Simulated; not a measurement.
# Infrared lines of Se

Selenium (Se), trigonal, space group P3₁21 (No. 152); a = 4.522 Å and c = 5.045 Å. The modes were computed with PBE by linear response (a plane-wave cutoff of 420 eV and 9 × 9 × 6 k-points), at the computed lattice constants. Each line is drawn with a width of 10 cm⁻¹, chosen for the plot; the lines are those of transverse modes, and the longitudinal ones of polar modes lie higher.

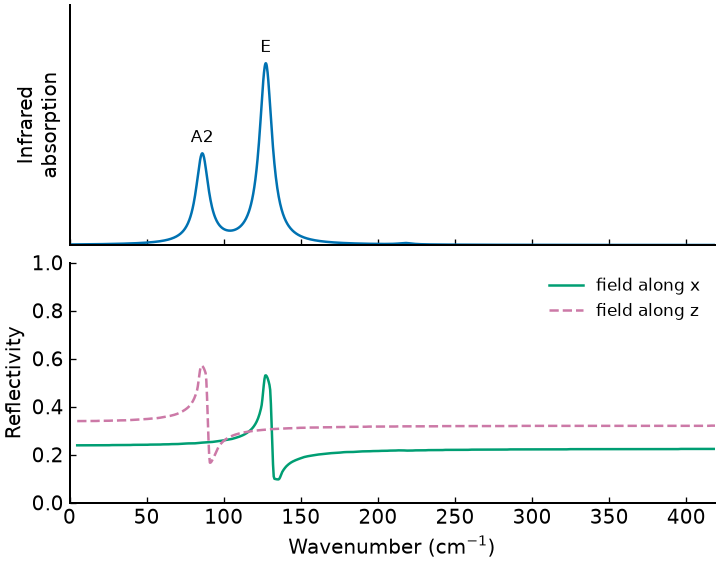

## Read from the plot

1. At which wavenumber is the strongest infrared line?
2. How many lines does the infrared spectrum show, counting those above 3 % of the strongest?

## Answers

1. 127.3 cm⁻¹.
2. Two, although there are 6 optical modes at the zone centre.

The reflectivity treats each mode as an oscillator whose damping is assumed to be 2 % of its frequency.

Its chains are held together partly by dispersion forces, which PBE leaves out, so the cell and its soft modes are uncertain.

The run (DFPT phonons, PBE, Se, 3 atoms, k-mesh 9×9×6, cutoff 420 eV) took 2 min on 2 threads of AMD EPYC 9R45 (Zen 5), shared host.
